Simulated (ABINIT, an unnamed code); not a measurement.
# A GW chain in ABINIT: Cu2O (Cuprite), part 2 of 3

Aim: the G0W0 gap of Cu2O (Cuprite) on LDA, step by step.

ABINIT 10.8.3; LDA and many-body steps on it, plane waves. Known limits of the many-body steps: not at the basis limit; d shell near the gap, gap tends to lie low; coarse k mesh.

So far. Step 2 (Ground state): The gap is direct, at Γ.

The database entry behind the starting cell differs from later determinations by our own check (0.1 to 0.3 % short, probably kX units), so it need not match the best structure at ambient conditions.

In doubt: a PseudoDojo file used here is known to give poor structures and forces, which bears on pressures, cells, forces and phonons.

**3. Bands along the symmetry lines**

Level of this step: DFT, LDA, plane waves, norm-conserving pseudopotentials (ABINIT).

Levels along a band path, at the cheap level, show where the edges lie and whether the meshes to come will hold them.

The input, run.abi:

```
acell 3*1.0 Angstrom
rprim 
  4.260000000000 0.000000000000 0.000000000000
  0.000000000000 4.260000000000 0.000000000000
  0.000000000000 0.000000000000 4.260000000000
ntypat 2
znucl 29 8
natom 6
typat 1 1 1 1 2 2
xred 
  0.250000000000 0.250000000000 0.250000000000
  0.250000000000 0.750000000000 0.750000000000
  0.750000000000 0.750000000000 0.250000000000
  0.750000000000 0.250000000000 0.750000000000
  0.000000000000 0.000000000000 0.000000000000
  0.500000000000 0.500000000000 0.500000000000
pp_dirpath "pseudos"
pseudos "Cu.upf, O.upf"
ecut 38
iscf -2
irdden 1
kptopt 0
nkpt 50
kpt 
  0.00000000 0.00000000 0.00000000
  0.00000000 0.06250000 0.00000000
  0.00000000 0.12500000 0.00000000
  0.00000000 0.18750000 0.00000000
  0.00000000 0.25000000 0.00000000
  0.00000000 0.31250000 0.00000000
  0.00000000 0.37500000 0.00000000
  0.00000000 0.43750000 0.00000000
  0.00000000 0.50000000 0.00000000
  0.06250000 0.50000000 0.00000000
  0.12500000 0.50000000 0.00000000
  0.18750000 0.50000000 0.00000000
  0.25000000 0.50000000 0.00000000
  0.31250000 0.50000000 0.00000000
  0.37500000 0.50000000 0.00000000
  0.43750000 0.50000000 0.00000000
  0.50000000 0.50000000 0.00000000
  0.43750000 0.43750000 0.00000000
  0.37500000 0.37500000 0.00000000
  0.31250000 0.31250000 0.00000000
  0.25000000 0.25000000 0.00000000
  0.18750000 0.18750000 0.00000000
  0.12500000 0.12500000 0.00000000
  0.06250000 0.06250000 0.00000000
  0.00000000 0.00000000 0.00000000
  0.06250000 0.06250000 0.06250000
  0.12500000 0.12500000 0.12500000
  0.18750000 0.18750000 0.18750000
  0.25000000 0.25000000 0.25000000
  0.31250000 0.31250000 0.31250000
  0.37500000 0.37500000 0.37500000
  0.43750000 0.43750000 0.43750000
  0.50000000 0.50000000 0.50000000
  0.43750000 0.50000000 0.43750000
  0.37500000 0.50000000 0.37500000
  0.31250000 0.50000000 0.31250000
  0.25000000 0.50000000 0.25000000
  0.18750000 0.50000000 0.18750000
  0.12500000 0.50000000 0.12500000
  0.06250000 0.50000000 0.06250000
  0.00000000 0.50000000 0.00000000
  0.50000000 0.50000000 0.50000000
  0.50000000 0.50000000 0.43750000
  0.50000000 0.50000000 0.37500000
  0.50000000 0.50000000 0.31250000
  0.50000000 0.50000000 0.25000000
  0.50000000 0.50000000 0.18750000
  0.50000000 0.50000000 0.12500000
  0.50000000 0.50000000 0.06250000
  0.50000000 0.50000000 0.00000000
istwfk *1
nband 51
nbdbuf 2
tolwfr 1e-08
nstep 40
prtwf 0
prtvol 0
indata_prefix "in"
outdata_prefix "out"
tmpdata_prefix "tmp"
```

Launch:

```
> OMP_NUM_THREADS=1 mpirun -n 16 abinit run.abi > log
```

Numbers of over 12 decimals in the logs are rounded to 6 here.

The log of the run:

```text
.Version 10.8.3 of ABINIT. v10.8.2 released Aug 2026.

 Symmetries : space group Pn -3 m (#224); Bravais cP (primitive cubic)
[... echo of the input left out ...]
== DATASET  1 ==================================================================
-   mpi_nproc: 16, omp_nthreads: 1 (-1 if OMP is not activated)
-    --> not optimal distribution: autoparal keyword recommended in input file <--

--- !DatasetInfo
iteration_state: {dtset: 1, }
dimensions: {natom: 6, nkpt: 50, mband: 51, nsppol: 1, nspinor: 1, nspden: 1, mpw: 5904, }
cutoff_energies: {ecut:  38.0, pawecutdg:  -1.0, }
electrons: {nelect:   8.80000000E+01, charge:   0.00000000E+00, occopt:   1.00000000E+00, tsmear:   1.00000000E-02, }

 Real(R)+Recip(G) space primitive vectors, cartesian coordinates (Bohr,Bohr^-1):
 R(1)=  8.0502333  0.0000000  0.0000000  G(1)=  0.1242200  0.0000000  0.0000000
 R(2)=  0.0000000  8.0502333  0.0000000  G(2)=  0.0000000  0.1242200  0.0000000
 R(3)=  0.0000000  0.0000000  8.0502333  G(3)=  0.0000000  0.0000000  0.1242200
 Unit cell volume ucvol=  5.2170548E+02 bohr^3
 Angles (23,13,12)=  9.00000000E+01  9.00000000E+01  9.00000000E+01 degrees

 getcut: wavevector=  0.0000  0.0000  0.0000  ngfft=  48  48  48
         ecut(hartree)=     38.000   => boxcut(ratio)=   2.14870

--- Pseudopotential description ------------------------------------------------
- Cu Generated using ONCVPSP code by D. R. Hamann
- 29.00000  19.00000  180309                  znucl, zion, pspdat
12 -1012 2 -1 1456                            pspcod,pspxc,lmax,lloc,mmax
     nproj     2     2     2
  pspatm : epsatm=   21.75811831
         --- l  ekb(1:nproj) -->
             0    4.991760   -0.405763
             1   -3.530089   -0.777937
             2   -6.934749   -2.529723
 pspatm: atomic psp has been read  and splines computed

- O Generated using ONCVPSP code by D. R. Hamann
-  8.00000   6.00000  201201                  znucl, zion, pspdat
12 -1012 2 -1 926                             pspcod,pspxc,lmax,lloc,mmax
     nproj     2     2     1
  pspatm : epsatm=    6.27558587
         --- l  ekb(1:nproj) -->
[...]
2   -1.033686
 pspatm: atomic psp has been read  and splines computed

--------------------------------------------------------------------------------

================================================================================
 prteigrs : about to open file out_EIG
 Non-SCF case, kpt    1 (  0.00000  0.00000  0.00000), residuals and eigenvalues=
  6.51E-09  2.56E-09  4.33E-09  7.87E-09  6.00E-09  9.66E-10  2.11E-09  2.99E-09
  2.18E-09  8.44E-09  1.49E-09  3.27E-09  5.10E-09  2.07E-09  3.83E-09  6.37E-09
  3.50E-09  3.86E-09  1.91E-09  4.53E-09  7.05E-09  2.77E-09  2.33E-09  2.61E-09
[...]
-3.8781E+00 -3.8781E+00 -3.8781E+00 -3.8781E+00 -2.3361E+00 -2.3356E+00
 -2.3356E+00 -2.3356E+00 -2.3256E+00 -2.3256E+00 -2.3253E+00 -2.3253E+00
[...]
Non-SCF case, kpt   50 (  0.50000  0.50000  0.00000), residuals and eigenvalues=
[...]
1.4374E-01  1.4374E-01  1.5761E-01  1.5761E-01  1.6680E-01  1.6680E-01
  1.8579E-01  1.8579E-01  2.7989E-01  2.7989E-01  3.4990E-01  3.4990E-01
[...]
--- !ResultsGS
iteration_state: {dtset: 1, }
comment   : Summary of ground state results
lattice_vectors:
- [  8.0502333,   0.0000000,   0.0000000, ]
- [  0.0000000,   8.0502333,   0.0000000, ]
- [  0.0000000,   0.0000000,   8.0502333, ]
lattice_lengths: [   8.05023,    8.05023,    8.05023, ]
lattice_angles: [ 90.000,  90.000,  90.000, ] # degrees, (23, 13, 12)
lattice_volume:   5.2170548E+02
convergence: {deltae:  0.000E+00, res2:  0.000E+00, residm:  9.976E-09, diffor:  0.000E+00, }
etotal    :  -7.90766487E+02
entropy   :   0.00000000E+00
fermie    :   2.10374733E-01
cartesian_stress_tensor: null
pressure_GPa: null
xred      :
- [  2.5000E-01,   2.5000E-01,   2.5000E-01, Cu]
- [  2.5000E-01,   7.5000E-01,   7.5000E-01, Cu]
- [  7.5000E-01,   7.5000E-01,   2.5000E-01, Cu]
- [  7.5000E-01,   2.5000E-01,   7.5000E-01, Cu]
- [  0.0000E+00,   0.0000E+00,   0.0000E+00,  O]
- [  5.0000E-01,   5.0000E-01,   5.0000E-01,  O]
cartesian_forces: null
force_length_stats: {min: null, max: null, mean: null, }

 Integrated electronic density in atomic spheres:
 ------------------------------------------------
 Atom  Sphere_radius  Integrated_density
[...]
================================================================================

 ----iterations are completed or convergence reached----

 Mean square residual over all n,k,spin=   50.465E-10; max=  99.763E-10
 reduced coordinates (array xred) for    6 atoms
[...]
cartesian coordinates (angstrom) at end:
    1      1.065000     1.065000     1.065000
    2      1.065000     3.195000     3.195000
    3      3.195000     3.195000     1.065000
    4      3.195000     1.065000     3.195000
    5      0.000000     0.000000     0.000000
    6      2.130000     2.130000     2.130000
 length scales=  1.889726125908  1.889726125908  1.889726125908 bohr
              =  1.000000000000  1.000000000000  1.000000000000 angstroms
 prteigrs : about to open file out_EIG
 Eigenvalues (hartree) for nkpt=  50  k points:
 kpt#   1, nband= 51, wtk=  1.00000, kpt=  0.0000  0.0000  0.0000 (reduced coord)
[...]
kpt#   2, nband= 51, wtk=  1.00000, kpt=  0.0000  0.0625  0.0000 (reduced coord)
[...]
kpt#   3, nband= 51, wtk=  1.00000, kpt=  0.0000  0.1250  0.0000 (reduced coord)
[...]
kpt#  49, nband= 51, wtk=  1.00000, kpt=  0.5000  0.5000  0.0625 (reduced coord)
[...]
0.44552    0.44552    0.53060
 kpt#  50, nband= 51, wtk=  1.00000, kpt=  0.5000  0.5000  0.0000 (reduced coord)
[...]
0.13082    0.13082    0.14150    0.14150    0.14374    0.14374    0.15761    0.15761
   0.16680    0.16680    0.18579    0.18579    0.27989    0.27989    0.34990    0.34990
   0.45645    0.45645    0.51596

== END DATASET(S) ==============================================================
================================================================================

 -outvars: echo values of variables after computation  --------
            nband          51
             nkpt          50
          spgroup         224
 [... the other variables as echoed above ...]

 Calculation completed.
```

Numbers from this step:

```
gap                        : 0.5080 eV
k of the valence top       : 0, 0, 0
k of the conduction bottom : 0, 0, 0
least direct gap           : 0.5080 eV
```

The gap is 0.508 eV, as in the run before at this level.

Electronic bands along the path, in eV, zero at the top of the highest filled band:

```
    point  band 41  band 42  band 43  band 44  band 45  band 46  band 47  band 48
        Γ    -1.45     0.00     0.00     0.00     0.51     1.19     1.19     7.82
        X    -1.17    -1.17    -0.42    -0.42     2.23     2.23     4.21     4.21
        M    -1.19    -1.19    -0.67    -0.67     1.89     1.89     3.80     3.80
        Γ    -1.45     0.00     0.00     0.00     0.51     1.19     1.19     7.82
        R    -1.05    -0.54    -0.54    -0.54     2.40     2.40     2.40     4.81
        X    -1.17    -1.17    -0.42    -0.42     2.23     2.23     4.21     4.21
jump to R    -1.05    -0.54    -0.54    -0.54     2.40     2.40     2.40     4.81
        M    -1.19    -1.19    -0.67    -0.67     1.89     1.89     3.80     3.80
```

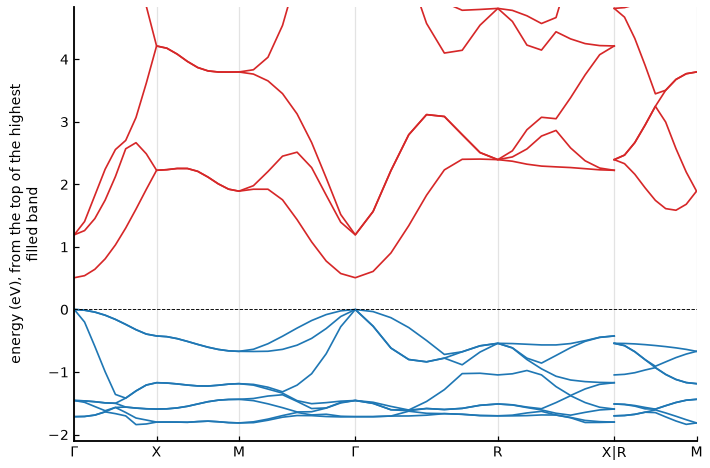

Electronic bands along the path; lines of filled and empty bands in two colours.

**4. Empty states on the mesh, 4×4×4 mesh, 437 bands**

The sums over transitions need many empty states on a uniform mesh; this step solves for them.

The input, run.abi:

```
acell 3*1.0 Angstrom
rprim 
  4.260000000000 0.000000000000 0.000000000000
  0.000000000000 4.260000000000 0.000000000000
  0.000000000000 0.000000000000 4.260000000000
ntypat 2
znucl 29 8
natom 6
typat 1 1 1 1 2 2
xred 
  0.250000000000 0.250000000000 0.250000000000
  0.250000000000 0.750000000000 0.750000000000
  0.750000000000 0.750000000000 0.250000000000
  0.750000000000 0.250000000000 0.750000000000
  0.000000000000 0.000000000000 0.000000000000
  0.500000000000 0.500000000000 0.500000000000
pp_dirpath "pseudos"
pseudos "Cu.upf, O.upf"
ecut 38
ngkpt 4 4 4
nshiftk 1
shiftk 0 0 0
kptopt 1
chksymbreak 0
iscf -2
irdden 1
istwfk *1
nband 437
nbdbuf 38
tolwfr 1e-09
nstep 60
prtvol 0
indata_prefix "in"
outdata_prefix "out"
tmpdata_prefix "tmp"
```

The log of the run:

```text
.Version 10.8.3 of ABINIT. v10.8.2 released Aug 2026.

 Symmetries : space group Pn -3 m (#224); Bravais cP (primitive cubic)
[... echo of the input left out ...]
== DATASET  1 ==================================================================
-   mpi_nproc: 16, omp_nthreads: 1 (-1 if OMP is not activated)
-    --> not optimal distribution: autoparal keyword recommended in input file <--

--- !DatasetInfo
iteration_state: {dtset: 1, }
dimensions: {natom: 6, nkpt: 10, mband: 437, nsppol: 1, nspinor: 1, nspden: 1, mpw: 5904, }
cutoff_energies: {ecut:  38.0, pawecutdg:  -1.0, }
electrons: {nelect:   8.80000000E+01, charge:   0.00000000E+00, occopt:   1.00000000E+00, tsmear:   1.00000000E-02, }

 Real(R)+Recip(G) space primitive vectors, cartesian coordinates (Bohr,Bohr^-1):
 R(1)=  8.0502333  0.0000000  0.0000000  G(1)=  0.1242200  0.0000000  0.0000000
 R(2)=  0.0000000  8.0502333  0.0000000  G(2)=  0.0000000  0.1242200  0.0000000
 R(3)=  0.0000000  0.0000000  8.0502333  G(3)=  0.0000000  0.0000000  0.1242200
 Unit cell volume ucvol=  5.2170548E+02 bohr^3
 Angles (23,13,12)=  9.00000000E+01  9.00000000E+01  9.00000000E+01 degrees

 getcut: wavevector=  0.0000  0.0000  0.0000  ngfft=  48  48  48
         ecut(hartree)=     38.000   => boxcut(ratio)=   2.14870

--- Pseudopotential description ------------------------------------------------
- Cu Generated using ONCVPSP code by D. R. Hamann
- 29.00000  19.00000  180309                  znucl, zion, pspdat
12 -1012 2 -1 1456                            pspcod,pspxc,lmax,lloc,mmax
     nproj     2     2     2
  pspatm : epsatm=   21.75811831
         --- l  ekb(1:nproj) -->
             0    4.991760   -0.405763
             1   -3.530089   -0.777937
             2   -6.934749   -2.529723
 pspatm: atomic psp has been read  and splines computed

- O Generated using ONCVPSP code by D. R. Hamann
-  8.00000   6.00000  201201                  znucl, zion, pspdat
12 -1012 2 -1 926                             pspcod,pspxc,lmax,lloc,mmax
     nproj     2     2     1
  pspatm : epsatm=    6.27558587
         --- l  ekb(1:nproj) -->
[...]
2   -1.033686
 pspatm: atomic psp has been read  and splines computed

--------------------------------------------------------------------------------

================================================================================
 prteigrs : about to open file out_EIG
 Non-SCF case, kpt    1 (  0.00000  0.00000  0.00000), residuals and eigenvalues=
  3.94E-11  3.07E-11  3.72E-11  5.60E-11  8.24E-11  4.58E-11  9.16E-11  1.15E-10
  7.62E-11  9.34E-11  9.17E-11  7.25E-11  1.00E-10  7.55E-11  7.98E-11  9.98E-11
  4.18E-11  3.06E-11  1.96E-10  2.39E-10  4.90E-10  1.51E-10  1.49E-10  2.44E-10
[...]
3.35E-04  1.78E-04  2.30E-04  2.81E-04  1.24E-03
 -3.8781E+00 -3.8781E+00 -3.8781E+00 -3.8781E+00 -2.3361E+00 -2.3356E+00
 -2.3356E+00 -2.3356E+00 -2.3256E+00 -2.3256E+00 -2.3253E+00 -2.3253E+00
 -2.3253E+00 -2.3252E+00 -2.3252E+00 -2.3252E+00 -5.2083E-01 -4.9142E-01
[...]
5.9270E+00  5.9270E+00  5.9419E+00  5.9419E+00  5.9419E+00  5.9420E+00
  5.9420E+00  5.9422E+00  5.9673E+00  5.9674E+00  5.9691E+00  5.9782E+00
  5.9787E+00  5.9900E+00  5.9918E+00  6.0010E+00  6.0096E+00
 prteigrs : prtvol=0 or 1, do not print more k-points.

--- !ResultsGS
iteration_state: {dtset: 1, }
comment   : Summary of ground state results
lattice_vectors:
- [  8.0502333,   0.0000000,   0.0000000, ]
- [  0.0000000,   8.0502333,   0.0000000, ]
- [  0.0000000,   0.0000000,   8.0502333, ]
lattice_lengths: [   8.05023,    8.05023,    8.05023, ]
lattice_angles: [ 90.000,  90.000,  90.000, ] # degrees, (23, 13, 12)
lattice_volume:   5.2170548E+02
convergence: {deltae:  0.000E+00, res2:  0.000E+00, residm:  9.954E-10, diffor:  0.000E+00, }
etotal    :  -7.90766487E+02
entropy   :   0.00000000E+00
fermie    :   2.10374733E-01
cartesian_stress_tensor: null
pressure_GPa: null
xred      :
- [  2.5000E-01,   2.5000E-01,   2.5000E-01, Cu]
- [  2.5000E-01,   7.5000E-01,   7.5000E-01, Cu]
- [  7.5000E-01,   7.5000E-01,   2.5000E-01, Cu]
- [  7.5000E-01,   2.5000E-01,   7.5000E-01, Cu]
- [  0.0000E+00,   0.0000E+00,   0.0000E+00,  O]
- [  5.0000E-01,   5.0000E-01,   5.0000E-01,  O]
cartesian_forces: null
force_length_stats: {min: null, max: null, mean: null, }

 Integrated electronic density in atomic spheres:
 ------------------------------------------------
 Atom  Sphere_radius  Integrated_density
[...]
================================================================================

 ----iterations are completed or convergence reached----

 Mean square residual over all n,k,spin=   32.662E-11; max=  99.537E-11
 reduced coordinates (array xred) for    6 atoms
[...]
0.000000000000      0.000000000000      0.000000000000
       0.500000000000      0.500000000000      0.500000000000

 cartesian coordinates (angstrom) at end:
    1      1.065000     1.065000     1.065000
    2      1.065000     3.195000     3.195000
    3      3.195000     3.195000     1.065000
    4      3.195000     1.065000     3.195000
    5      0.000000     0.000000     0.000000
    6      2.130000     2.130000     2.130000
 length scales=  1.889726125908  1.889726125908  1.889726125908 bohr
              =  1.000000000000  1.000000000000  1.000000000000 angstroms
 prteigrs : about to open file out_EIG
 Eigenvalues (hartree) for nkpt=  10  k points:
 kpt#   1, nband=437, wtk=  0.01563, kpt=  0.0000  0.0000  0.0000 (reduced coord)
[...]
5.91735    5.92447    5.92447    5.92448    5.92698    5.92702    5.94193    5.94194
   5.94195    5.94196    5.94197    5.94218    5.96728    5.96737    5.96912    5.97821
   5.97873    5.99000    5.99178    6.00097    6.00956
 prteigrs : prtvol=0 or 1, do not print more k-points.

== END DATASET(S) ==============================================================
================================================================================

 -outvars: echo values of variables after computation  --------
            nband         437
             nkpt          10
          spgroup         224
 [... the other variables as echoed above ...]

 Calculation completed.
```

Numbers from this step:

```yaml
gap: 0.5080 eV
k_of_the_valence_top: 0, 0, 0
k_of_the_conduction_bottom: 0, 0, 0
least_direct_gap: 0.5080 eV
k_points_computed: 10
lowest_point_of_the_top_converged_band_above_the_valence_top: 149.0471 eV
```

On this mesh the gap is 0.508 eV.

**5. Screening, 4×4×4 mesh, 399 bands, screening to 217.7 eV**

The RPA dielectric matrix is built and inverted for each q.

This step: RPA screening on LDA, plane waves, norm-conserving pseudopotentials.

run.abi, as its differences from that of step 4:

```diff
@@ -24,10 +24,11 @@
 chksymbreak 0
-iscf -2
-irdden 1
 istwfk *1
-nband 437
-nbdbuf 38
-tolwfr 1e-09
-nstep 60
-prtvol 0
+occopt 1
+irdwfk 1
+optdriver 3
+nband 399
+ecuteps 8
+inclvkb 2
+awtr 1
+symchi 1
 indata_prefix "in"
```

The log of the run:

```text
.Version 10.8.3 of ABINIT. v10.8.2 released Aug 2026.

 Symmetries : space group Pn -3 m (#224); Bravais cP (primitive cubic)
[... echo of the input left out ...]
== DATASET  1 ==================================================================
-   mpi_nproc: 16, omp_nthreads: 1 (-1 if OMP is not activated)

--- !DatasetInfo
iteration_state: {dtset: 1, }
dimensions: {natom: 6, nkpt: 10, mband: 399, nsppol: 1, nspinor: 1, nspden: 1, mpw: 5904, }
cutoff_energies: {ecut:  38.0, pawecutdg:  -1.0, }
electrons: {nelect:   8.80000000E+01, charge:   0.00000000E+00, occopt:   1.00000000E+00, tsmear:   1.00000000E-02, }

 SCREENING: Calculation of the susceptibility and dielectric matrices

 Based on a program developped by R.W. Godby, V. Olevano, G. Onida, and L. Reining.
 Incorporated in ABINIT by V. Olevano, G.-M. Rignanese, and M. Torrent.
.Using double precision arithmetic ; gwpc =  8

[... cell and pseudopotentials left out ...]
--------------------------------------------------------------------------------

 ==== K-mesh for the wavefunctions ====
 Number of points in the irreducible wedge :    10
[... list of points left out ...]
 Together with 48 symmetry operations and time-reversal symmetry
 yields    64 points in the full Brillouin Zone.

 ==== Q-mesh for the screening function ====
 Number of points in the irreducible wedge :    10
[... list of points left out ...]
 Together with 48 symmetry operations and time-reversal symmetry
 yields    64 points in the full Brillouin Zone.

 setmesh: FFT mesh size selected  =    36x   36x   36
          total number of points  =        46656

 vcoul_init : cutoff-mode = AUXILIARY_FUNCTION
 q-points for optical limit:   1
     1)      0.000010    0.000020    0.000030

- screening: taking advantage of time-reversal symmetry
- Maximum band index for partially occupied states nbvw = 44
- Remaining bands to be divided among processors   nbcw = 355
- Number of bands treated by each node ~22

 Number of electrons calculated from density =   88.0000; Expected =   88.0000
 average of density, n =  0.168678
 r_s =    1.1228
 omega_plasma =   39.6172 [eV]

 calculating chi0 at frequencies [eV] :
  1    0.000000E+00    0.000000E+00
  2    0.000000E+00    3.961724E+01

--------------------------------------------------------------------------------
  q-point number  1        q = ( 0.000000, 0.000000, 0.000000) [r.l.u.]
--------------------------------------------------------------------------------
[... chi0 elements left out ...]
 For q-point:  0.000010 0.000020 0.000030
  dielectric constant =  11.3802
  dielectric constant without local fields =  12.1143

  Average fulfillment of the sum rule on Im[epsilon] for q-point    1 :     63.22  [%]
[... wings left out ...]
  q-point number  2        q = ( 0.250000, 0.000000, 0.000000) [r.l.u.]
--------------------------------------------------------------------------------
[... chi0 elements left out ...]
  Average fulfillment of the sum rule on Im[epsilon] for q-point    2 :     70.34  [%]

 [... 8 further q-points ...]
```

This step gave:

```
ε∞ with local fields, on this mesh, along the program's q direction : 11.38
the same without local fields                                       : 12.11
plasma frequency                                                    : 39.62 eV
plane waves in the screening matrix                                 : 587
```

Local fields lower ε∞ by 6 %.

(Continued in part 3 of 3.)

[Paths, hosts, dates, memory and timing lines, banners, echoed tables and standing remarks are left out of the program output.]

[Logs are printed without paths, hosts, clocks, repeated set-up lines and the standing remarks that a program may print on its own settings, such as how far it seeks lower states.]

[Runs of the session that timed out or met a known fault of the program may be left out.]

[Hosts, paths, dates, database ids (printed as entryN), source tags and the programs' standing remarks are cut or masked in the printed files.]

[G0W0 gaps are taken among the corrected bands and points alone; a level outside them can change the order at an edge.]

[Where the unnamed code stands beside ABINIT at settings called matched, ABINIT's density can come from a denser mesh and the files from another edition; pairs whose starting gaps differed by over 0.03 eV were left out, so agreement reads better than it is.]
